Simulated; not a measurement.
# CH₇BSi₂: a short trajectory

Aim: follow CH₇BSi₂ for 30 steps with a Langevin thermostat (500 K) and see how far bonds stretch and how energy moves between motion and potential.

Computed with an electronic-structure code, Gaussian basis. Level: PBE/6-31G* with D3(BJ) dispersion.

## (1) Structure used throughout

The geometry comes from an earlier relaxation with PBE0-D4 in a triple-zeta def2 set; it is a stationary point, not always the lowest conformer.

SMILES `B1[SiH2]C[SiH2]1`, 11 atoms, charge 0, spin multiplicity 1.

Atoms are counted from 1 here; the program's logs count them from 0.

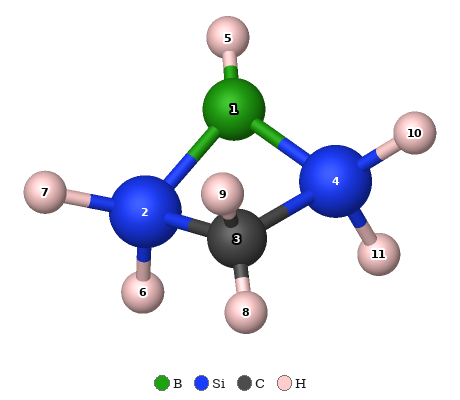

The geometry (boron green, silicon blue, carbon dark grey, hydrogen pink); atoms are numbered from 1 in the order of the file.

## (2) The run

Input file in.yaml:

```yaml
crystal:
  periodic: [false, false, false]
  atoms:
    - {symbol: B, position_ang: [-0.399721, 0.934219, -1.226910]}
    - {symbol: Si, position_ang: [-0.003529, 1.131185, 0.752324]}
    - {symbol: C, position_ang: [0.690191, -0.638452, 0.762129]}
    - {symbol: Si, position_ang: [-0.266804, -1.049903, -0.827839]}
    - {symbol: H, position_ang: [-0.529944, 1.638201, -2.177142]}
    - {symbol: H, position_ang: [-1.310010, 1.167405, 1.476525]}
    - {symbol: H, position_ang: [0.869163, 2.203029, 1.313019]}
    - {symbol: H, position_ang: [0.529946, -1.257806, 1.643918]}
    - {symbol: H, position_ang: [1.763522, -0.611880, 0.546243]}
    - {symbol: H, position_ang: [0.358829, -2.034077, -1.757798]}
    - {symbol: H, position_ang: [-1.636141, -1.538922, -0.483869]}
basis:
  gaussian: {orbitals: "6-31G*"}
hamiltonian: {xc: {name: PBE}, dispersion: d3bj}
md: {timestep: 2 fs, n_steps: 30, ensemble: nvt_langevin, temperature: 500, initial_velocities: maxwell_boltzmann, friction: 0.01, seed: 580}
```

Launch:

```sh
dft run in.yaml --threads 2 --pin off --events-out ev --progress --plain --max-ram 4352MiB
```

Standard output (excerpt; [...] marks lines left out):

```text
Functional definition: PBE
  name "PBE"
  cite "Perdew, Burke & Ernzerhof, Phys. Rev. Lett. 77, 3865 (1996) doi:10.1103/PhysRevLett.77.3865"
  parent pbe
[...]
1028 factors; their error is unknown
[...]
mean field -17568.79067445 eV, -645.6411487321 hartree, gradient 3.0e-5 eV, S^2 0.000000; 0 other end points of the search recorded, 0 dependent functions left out
[...]
reference -17568.79071274 eV, -645.6411501393 hartree; 23, 23 occupied and 59, 59 virtual orbitals, 1028 factors
md step     0: t =     0.00 fs  T =   454.5 K  F+E_penalty+E_count = -17569.05481010 eV  E_kin = 0.646300 eV  (26 SCF iters)
[...]
md step     7: t =    14.00 fs  T =   267.7 K  F+E_penalty+E_count = -17568.51780852 eV  E_kin = 0.380633 eV  (30 SCF iters, 5 dispersion substeps)
[...]
md step    14: t =    28.00 fs  T =   312.3 K  F+E_penalty+E_count = -17568.58187951 eV  E_kin = 0.444017 eV  (29 SCF iters, 5 dispersion substeps)
[...]
md step    21: t =    42.00 fs  T =   534.4 K  F+E_penalty+E_count = -17568.74197210 eV  E_kin = 0.759798 eV  (27 SCF iters, 5 dispersion substeps)
[...]
md step    28: t =    56.00 fs  T =   410.5 K  F+E_penalty+E_count = -17568.60499241 eV  E_kin = 0.583646 eV  (27 SCF iters, 5 dispersion substeps)
[...]
md step    29: t =    58.00 fs  T =   428.0 K  F+E_penalty+E_count = -17568.60704895 eV  E_kin = 0.608566 eV  (28 SCF iters, 5 dispersion substeps)
[...]
md step    30: t =    60.00 fs  T =   435.0 K  F+E_penalty+E_count = -17568.62516147 eV  E_kin = 0.618579 eV  (28 SCF iters, 5 dispersion substeps)
Total energy: -17568.62519920 eV, -645.6350676288 hartree
Atom 0 at    -0.451655     0.964384    -1.246442 Å, force     0.314493     0.329126     0.365311 eV/Å
Atom 1 at    -0.289946     1.048740     0.737456 Å, force    -1.023687     0.179751     1.184485 eV/Å
Atom 2 at     0.594575    -0.703959     0.777031 Å, force     0.182954     1.111881     0.861850 eV/Å
Atom 3 at    -0.018297    -0.914471    -0.991102 Å, force     0.272121    -2.032786    -0.526401 eV/Å
Atom 4 at    -0.306225     1.785098    -2.062161 Å, force    -0.258231     0.508601    -0.725113 eV/Å
Atom 5 at    -1.628083     1.338684     1.465554 Å, force     0.340520    -0.537049    -0.291361 eV/Å
Atom 6 at     0.469387     2.182249     1.303167 Å, force     0.611826     0.340160     0.165915 eV/Å
Atom 7 at     0.497604    -1.450000     1.593391 Å, force    -0.447348     0.199176    -0.374251 eV/Å
Atom 8 at     1.653122    -0.371774     0.834749 Å, force     0.007445    -0.187922    -0.317118 eV/Å
Atom 9 at     1.001294    -1.600095    -1.840990 Å, force     0.157034    -0.085831    -0.352399 eV/Å
Atom 10 at    -1.188404    -1.869482    -0.986974 Å, force    -0.157126     0.174893     0.009081 eV/Å
Dipole moment:     0.046902     0.000665     0.031575 e Å
```

Run time: 43 s. Hardware: 2 threads of Arm Neoverse V2, shared host.

## (3) Frames and traces

Every 2 steps, with energies from the start:

```tsv
time (fs)	T (K)	potential (meV)	B1–Si2 (Å)
0.0	455	0.0	2.028
4.0	330	128.3	2.092
8.0	279	332.5	2.153
12.0	280	545.2	2.216
16.0	247	537.4	2.242
20.0	259	488.3	2.233
24.0	312	459.2	2.209
28.0	312	472.9	2.177
32.0	357	363.7	2.131
36.0	550	246.3	2.071
40.0	586	222.4	2.006
44.0	486	310.8	1.952
48.0	355	463.6	1.925
52.0	361	476.1	1.922
56.0	410	449.8	1.945
60.0	435	429.6	1.992
```

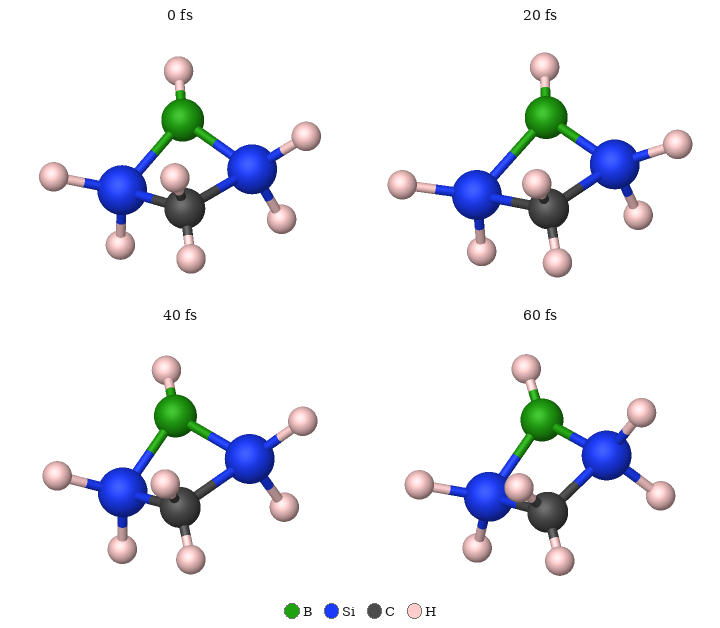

Four frames; sticks are those of the first frame.

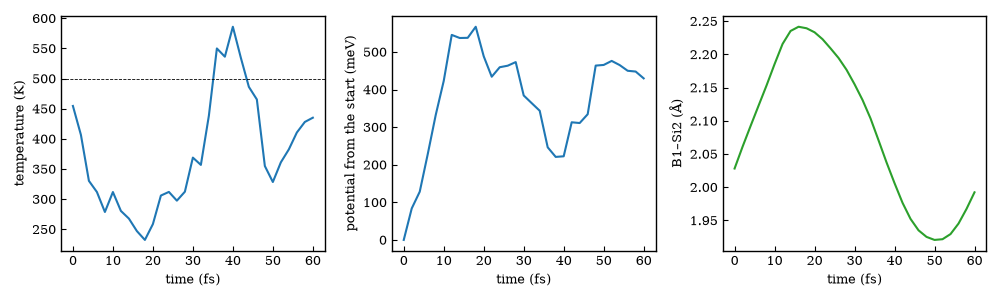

Temperature (the set value dashed), potential energy and the bond that swings most.

Positions (Å) and forces (eV/Å) at 60.0 fs:

```xyz
11

B    -0.452    0.964   -1.246    0.314    0.329    0.365
Si   -0.290    1.049    0.737   -1.024    0.180    1.184
C     0.595   -0.704    0.777    0.183    1.112    0.862
Si   -0.018   -0.914   -0.991    0.272   -2.033   -0.526
H    -0.306    1.785   -2.062   -0.258    0.509   -0.725
H    -1.628    1.339    1.466    0.341   -0.537   -0.291
H     0.469    2.182    1.303    0.612    0.340    0.166
H     0.498   -1.450    1.593   -0.447    0.199   -0.374
H     1.653   -0.372    0.835    0.007   -0.188   -0.317
H     1.001   -1.600   -1.841    0.157   -0.086   -0.352
H    -1.188   -1.869   -0.987   -0.157    0.175    0.009
```

## (4) Results

| quantity | value |
| --- | --- |
| length | 30 steps of 2.0 fs |
| temperature, first and last frame | 455, 435 K |
| temperature, second half | mean 439 K, from 328 to 586 K |
| swing of the potential | 567 meV |
| range of B1–Si2 | 1.921 to 2.242 Å |

The temperature starts at 455 K and ranges from 232 to 586 K; in so small a system it swings widely. B1–Si2 swings most, by 0.32 Å; no bond breaks. A run of 60 fs gives no averages.
